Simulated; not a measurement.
# Collinear magnetic orders of hypothetical GdMnC2, part 2 of 2

Does hypothetical GdMnC2 prefer parallel or opposed moments?

Plane-wave spin-polarised DFT; first run at PBE with U = 6 eV on Gd f; each input names its own settings.

So far, largest site moment (μB): step 4 (start 1: ferro ++) 6.94.

In doubt: couplings from runs with rigid moments are approximate, which bears on exchange couplings and what follows from them.

### 5. Start 2: ferri +−

Level of this step: PBE with U = 6 eV on Gd f; plane-wave spin-polarised DFT, collinear, default PAW files, self-consistent single point.

Opposed moments come next; the k mesh has the same density, so that energies compare.

input.yaml

```yaml
crystal:
  lattice:
    - [3.71926279, 0.0, 0.0]
    - [0.0, 2.30980374, 3.022937]
    - [0.0, -2.30980374, 3.022937]
  atoms:
    - { symbol: Gd, position: [0.0, 0.01072538, 0.01072538], spin: 7.0 }
    - { symbol: Mn, position: [0.5, 0.61017603, 0.61017603], spin: -3.5 }
    - { symbol: C, position: [0.5, 0.45092114, 0.14317744] }
    - { symbol: C, position: [0.5, 0.14317744, 0.45092114] }
magnetization:
  spin_polarized: true
kpoints:
  mp_grid: { grid: [10, 10, 10] }
hamiltonian:
  xc: pbe
  hubbard:
    sites: [{ species: Gd, l: f, u_eff: 6.0 }]
    projectors: ortho-atomic
scf:
  occupations: { method: fermi_dirac, width: 0.1 }
  lower_state_search: "off"
checkpoint:
  write: ground.run
  compress: false
  write_wavefunctions: false
  write_every: 100000
```

The run is started by

```
> dft run input.yaml --threads 2 --pin off --max-ram 5120MiB --backend cpu --events-out ev --progress --plain --runs-dir out
```

Numbers of over 12 decimals in the logs are rounded to 6 here.

Output:

```text
[...]
Crystal: 4 atoms, lattice volume = 51.939 Å³
Basis set: ecut = 420 eV, 1013 PW (Γ)
Bands: 31, of which v1, the nominal top of the filled ones, is band 21 counted from 1 (20 counted from 0)
Symmetry: 4 space group operations
[...]
k-points: 186 of 1000 (time reversal used)
[...]
Starting moments: Σ|m| = 10.5 μB on 2 of 4 sites
[...]
SCF iter   1: F=—  HF=-13730.932244 eV  |F-HF|=—  |Δ(HF+E_count)|=         —  Δρ=2.39e-1 (↑1.97e-1 ↓2.39e-1)  dr2=2.82e0  dr2_m=2.22e1  M=4.898 μB ∫|m|=10.200 μB  β_m=0.30  ethr=3.10e-3  ⟨swp⟩=5.4  Hψ=40749  notcnv=0  defer=7
[...]
SCF iter  16: F=-13733.659674 eV  HF=-13733.659674 eV  |F-HF|=4.24e-9  |Δ(HF+E_count)|=   8.35e-9  Δρ=2.22e-6 (↑2.22e-6 ↓1.80e-6)  dr2=7.53e-9  dr2_m=1.28e-10  M=5.061 μB ∫|m|=9.683 μB  ethr=2.44e-10  ⟨swp⟩=2.8  Hψ=21984  notcnv=0
SCF 1 converged in 16 iterations: F = -13733.659674 eV  dr2 = 7.53e-9
[...]
SCF converged after 16 iterations
Magnetization: 5.0611 μB (23.0305 up, 17.9695 down)
Absolute magnetization: 9.6831 μB (∫|ρ↑−ρ↓|, with the PAW one-centre terms)
[...]
Per-site moments (μB) at R_I (Å): [(7.007094, 1.088260), (-1.909686, 0.807616), (0.014946, 0.586433), (0.014946, 0.586433)]
Free energy (F): -13733.659674 eV
[...]
Internal energy: -13733.610906 eV  (E = F + TS)
E sigma→0 (E₀):  -13733.635290 eV
Entropy (-TS):   -0.048768 eV (-12.192 meV/atom)
Fermi energy:    14.854022 eV
[...]
Occupation matrices written to <dir>
```

The job ended after 63 s (2 threads of Arm Neoverse V1, shared host; peak memory 0.85 GiB; 2 min of CPU time).

Site moment by atom:

| atom | site moment (μB) |
| --- | --- |
| Gd1 | 7.01 |
| Mn2 | -1.91 |
| C3 | 0.01 |
| C4 | 0.01 |

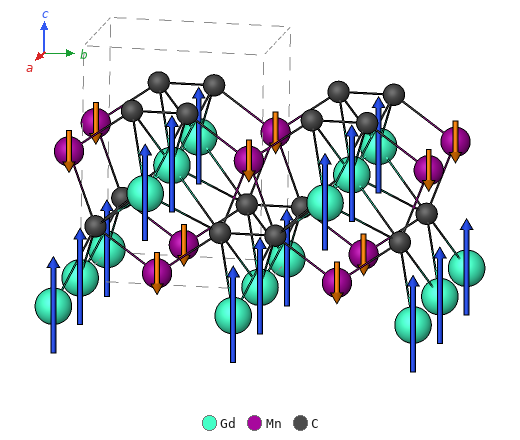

Site moment as arrows, the longest 7.01 μB. Up and down stand for the sign. Arrows give size and sign along the axis of quantisation, drawn up and down the page. Each arrow also spans its atom, so small moments look longer than they are. The two directions have two colours. 2×2×1 conventional cells are drawn. Some periodic images of atoms are drawn too.

The run ends ferrimagnetic, with moments up to 7.01 μB, 17.8 meV an atom below the first run in free energy.

### 6. Order 3, typed as antiferro q=(0,0,1/2) +−+−

Wavevectors q are in fractions of the reciprocal vectors of the first cell as typed.

This order needs a doubled cell of 8 atoms.

input.yaml, the sections that differ from step 5:

```yaml
crystal:
  lattice:
    - [3.71926279, 0.0, 0.0]
    - [0.0, 2.30980374, 3.022937]
    - [0.0, -4.61960748, 6.045874]
  atoms:
    - { symbol: Gd, position: [0.0, 0.01072538, 0.00536269], spin: 7.0 }
    - { symbol: Gd, position: [0.0, 0.01072538, 0.50536269], spin: -7.0 }
    - { symbol: Mn, position: [0.5, 0.61017603, 0.305088015], spin: 3.5 }
    - { symbol: Mn, position: [0.5, 0.61017603, 0.805088015], spin: -3.5 }
    - { symbol: C, position: [0.5, 0.45092114, 0.07158872] }
    - { symbol: C, position: [0.5, 0.45092114, 0.57158872] }
    - { symbol: C, position: [0.5, 0.14317744, 0.22546057] }
    - { symbol: C, position: [0.5, 0.14317744, 0.72546057] }
kpoints:
  mp_grid: { grid: [10, 10, 5] }
# magnetization, hamiltonian, scf, checkpoint: as in step 5
```

Output:

```text
[...]
Crystal: 8 atoms, lattice volume = 103.877 Å³
Basis set: ecut = 420 eV, 2035 PW (Γ)
Bands: 62, of which v1, the nominal top of the filled ones, is band 41 counted from 1 (40 counted from 0)
Symmetry: 2 space group operations
[...]
k-points: 156 of 500 (time reversal used)
[...]
Starting moments: Σ|m| = 21 μB on 4 of 8 sites
[...]
Per-site moments (μB) at R_I (Å): [(6.981092, 1.088260), (-6.981092, 1.088260), (1.641481, 0.807616), (-1.641481, 0.807616), (-0.00379462, 0.586433), (0.00379462, 0.586433), (-0.023714, 0.586433), (0.023714, 0.586433)]
Free energy (F): -27467.177654 eV
[...]
Internal energy: -27467.059806 eV  (E = F + TS)
E sigma→0 (E₀):  -27467.118730 eV
Entropy (-TS):   -0.117848 eV (-14.731 meV/atom)
Fermi energy:    14.792187 eV
[...]
Occupation matrices written to <dir>
[key lines of the parts left out:]
SCF converged after 17 iterations
Magnetization: 0.0000 μB (41.0000 up, 41.0000 down)
```

Wall time 2 min (2 threads); peak memory 1.6 GiB.

Site moment by atom:

| atom | site moment (μB) |
| --- | --- |
| Gd1 | 6.98 |
| Gd2 | -6.98 |
| Mn3 | 1.64 |
| Mn4 | -1.64 |
| C5 | 0.00 |
| C6 | 0.00 |
| C7 | -0.02 |
| C8 | 0.02 |

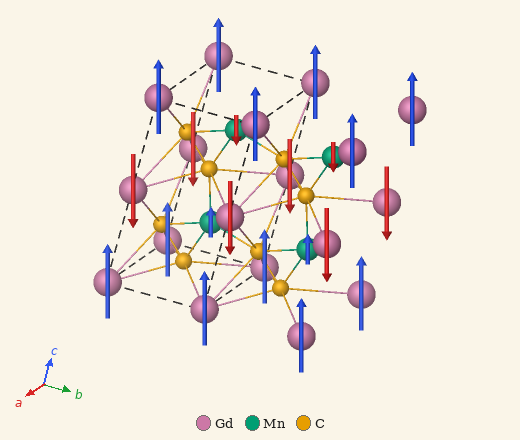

Site moment as arrows, the longest 6.98 μB. Up and down stand for the sign. Arrows give size and sign along the axis of quantisation, drawn up and down the page. Each arrow also spans its atom, so small moments look longer than they are. The two directions have two colours. Bonds to atoms that aren't drawn are left out. 1×2×1 cells are drawn. Some periodic images of atoms are drawn too.

The run ends antiferromagnetic, with moments up to 6.98 μB, 0.0871 meV an atom below the first run in free energy.

### 7. Start 4: antiferro q=(1/2,0,0) +−+−

The density is converged from the given moments; the state reached depends on that start.

The cell is doubled to 8 atoms to hold this order.

This run holds the same structure in another cell (a 3.719 → 7.439 Å, c 7.609 → 3.804 Å).

input.yaml, the sections that differ from step 6:

```yaml
crystal:
  lattice:
    - [7.43852558, 0.0, 0.0]
    - [0.0, 2.30980374, 3.022937]
    - [0.0, -2.30980374, 3.022937]
  atoms:
    - { symbol: Gd, position: [0.0, 0.01072538, 0.01072538], spin: 7.0 }
    - { symbol: Gd, position: [0.5, 0.01072538, 0.01072538], spin: -7.0 }
    - { symbol: Mn, position: [0.25, 0.61017603, 0.61017603], spin: 3.5 }
    - { symbol: Mn, position: [0.75, 0.61017603, 0.61017603], spin: -3.5 }
    - { symbol: C, position: [0.25, 0.45092114, 0.14317744] }
    - { symbol: C, position: [0.75, 0.45092114, 0.14317744] }
    - { symbol: C, position: [0.25, 0.14317744, 0.45092114] }
    - { symbol: C, position: [0.75, 0.14317744, 0.45092114] }
kpoints:
  mp_grid: { grid: [5, 10, 10] }
# magnetization, hamiltonian, scf, checkpoint: as in step 6
```

Output:

```text
[...]
Crystal: 8 atoms, lattice volume = 103.877 Å³
Basis set: ecut = 420 eV, 2037 PW (Γ)
Bands: 62, of which v1, the nominal top of the filled ones, is band 41 counted from 1 (40 counted from 0)
Symmetry: 2 space group operations
[...]
k-points: 141 of 500 (time reversal used)
[...]
Starting moments: Σ|m| = 21 μB on 4 of 8 sites
[...]
Per-site moments (μB) at R_I (Å): [(6.976044, 1.088260), (-6.976044, 1.088260), (1.782406, 0.807616), (-1.782406, 0.807616), (-0.029547, 0.586433), (0.029547, 0.586433), (-0.029547, 0.586433), (0.029547, 0.586433)]
Free energy (F): -27467.103705 eV
[...]
Internal energy: -27466.962287 eV  (E = F + TS)
E sigma→0 (E₀):  -27467.032996 eV
Entropy (-TS):   -0.141418 eV (-17.677 meV/atom)
Fermi energy:    14.885041 eV
[...]
Occupation matrices written to <dir>
[key lines of the parts left out:]
SCF converged after 17 iterations
Magnetization: 0.0000 μB (41.0000 up, 41.0000 down)
```

Wall time 1.9 min (2 threads); peak memory 1.5 GiB.

The run ends antiferromagnetic, with moments up to 6.98 μB, 9.16 meV an atom above the first run in free energy.

### 8. The states side by side

Lowest of the starts tried; no proof of the ground state. Ranking, by row:

| typed order | final state | order kept | energy over the lowest (meV an atom) | energy (meV a magnetic atom) | largest moment (μB) | net moment (μB a cell) | atoms |
| --- | --- | --- | --- | --- | --- | --- | --- |
| ferri +- | ferrimagnetic | yes | 0 | 0 | 7.007 | 5.061 | 4 |
| antiferro q=(0,0,1/2) +-+- | antiferromagnetic | yes | 17.71 | 35.42 | 6.981 | 0 | 8 |
| ferro ++ | ferromagnetic | yes | 17.8 | 35.6 | 6.942 | 9.012 | 4 |
| antiferro q=(1/2,0,0) +-+- | antiferromagnetic | yes | 26.95 | 53.91 | 6.976 | 0 | 8 |

### 9. Against a Heisenberg model

Couplings from a run on the lowest state (rigid moments), for some of the shells:

| pair | distance (Å) | mean J (meV) | range within the shell (meV) |
| --- | --- | --- | --- |
| Gd–Mn | 3.03 | -3.50 | 0 |
| Gd–Mn | 3.05 | -4.68 | 0 |
| Gd–Gd | 3.72 | 0.187 | 0 |
| Mn–Mn | 3.72 | 17.1 | 0 |
| Gd–Gd | 3.80 | -0.0124 | 0 |
| Mn–Mn | 3.80 | 0.0514 | 0 |
| Gd–Mn | 4.07 | 1.01 | 0 |
| Gd–Gd | 4.62 | -0.107 | 0 |
| Mn–Mn | 4.62 | 13.1 | 0 |
| Mn–Mn | 6.05 | 2.00 | 0 |

With E = −Σ J e·e over ordered pairs, summed pair by pair out to 10.64 Å, the orders cost (meV a magnetic atom):

| typed order | self-consistent | from the couplings |
| --- | --- | --- |
| ferri +- | 0.0 | 0.0 |
| antiferro q=(0,0,1/2) +-+- | 35.4 | 41.9 |
| ferro ++ | 35.6 | 49.3 |
| antiferro q=(1/2,0,0) +-+- | 53.9 | 53.7 |

### 10. What came out

| Property | Result |
| --- | --- |
| lowest state found | ferrimagnetic (typed ferri +−) |
| largest site moment in that state | 7.01 μB |
| net moment a cell in that state | 5.06 μB |
| next state | antiferromagnetic, 35.4 meV a magnetic atom higher |

In words: Of the runs that finished, the ferrimagnetic state from the start «ferri +−» lies lowest, with moments up to 7.01 μB, 35 meV a magnetic atom below the next, an antiferromagnetic state. A coupling run on the lowest state with moments reads a negative rotation (-10 meV a cell at q = (0.00, 0.25, 0.25) of its cell, a point of a coarse mesh), so another order, collinear or not, may lie lower; for orders in the ranking the self-consistent energies outweigh this reading. The couplings rank the orders as the self-consistent runs do; the largest miss is 13.7 meV, on an order at 35.6 meV. Over both relaxations the volume changed by +2.2 %. The shortest Mn–Mn distance went from 3.64 to 3.72 Å.

**Limits.** Only free energies at a smearing of 0.1 eV are compared; with states at the Fermi level the differences shift at zero width. Only the starts of this study were tried, which is no proof of the ground state: further patterns and wavevectors are not in the ranking. The program's own search for lower states was off in the run that this rests on. The 4f shell is half filled, so it carries no orbital moment to first order.

[Logs and program files are shortened in this print: banners, set-up blocks, solver, clock and traceback lines can be left out without a mark of their own.]

[Logs are printed without paths, hosts, clocks, repeated set-up lines and the standing remarks that a program may print on its own settings, such as how far it seeks lower states.]

[Hosts, paths, dates, database ids (printed as entryN), source tags and the programs' standing remarks are cut or masked in the printed files.]

[Where a cell is said to come from a database of computed structures, the database is the Materials Project.]
